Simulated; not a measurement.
# Which transitions make the dielectric constant of AgI?

AgI in the hexagonal space group P6₃mc, a = 4.590 Å and c = 7.520 Å. The run used PBEsol, from independent transitions between the bands, on a mesh of 9 × 9 × 5 k-points with the bands interpolated in between, with Gaussian lines of 0.17 eV full width. The field points across the optic axis.

By the Kramers–Kronig relation, ε₂ at all energies fixes ε₁ at zero, which with the ions held still is ε∞.

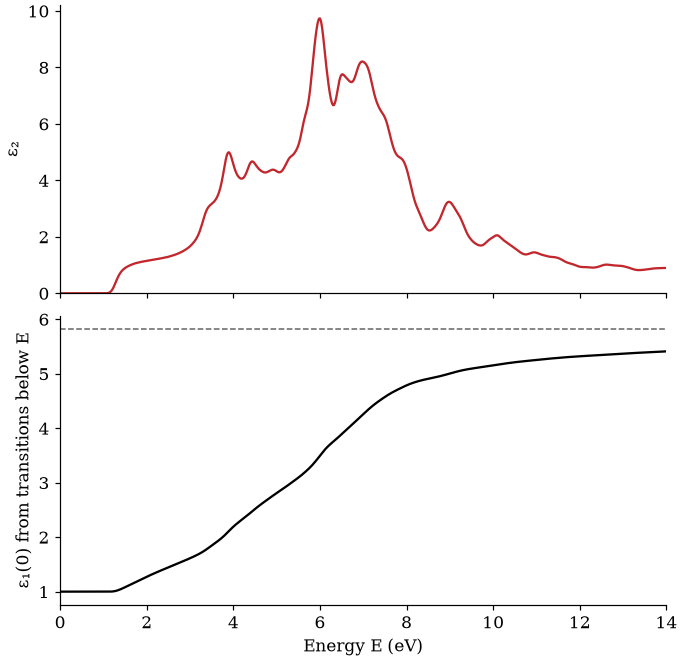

The lower curve adds up the transitions by ε₁(0) = 1 + (2/π) ∫ ε₂(E)/E dE, from zero to the energy on the axis. The dashed line marks where the run's own curve of ε₁ starts, 5.82. Half of what exceeds 1 is reached at 5.9 eV; transitions above 8 eV add 1.03. The integral ends at 5.41; the missing 0.41 belongs to transitions beyond the plot. Weighted with E instead of 1/E, the same integral counts electrons: up to 14 eV it comes to 8.4 electrons for each AgI.

Local fields, left out here, as a rule lower ε∞. The attraction between electron and hole is left out; it would move strength to lower energies. Two errors of the gap work against each other: PBEsol as a rule makes it too small, and leaving out spin–orbit coupling, which is sizeable for I, as a rule makes it too large.

Unless a measurement is named, the values are calculated.

The run (SCF, optical response and bands, PBEsol, AgI, 4 atoms, k-mesh 6×6×3, cutoff 420 eV, dense mesh 9×9×5) took 67 s on 4 threads of Arm Neoverse V2, shared host.
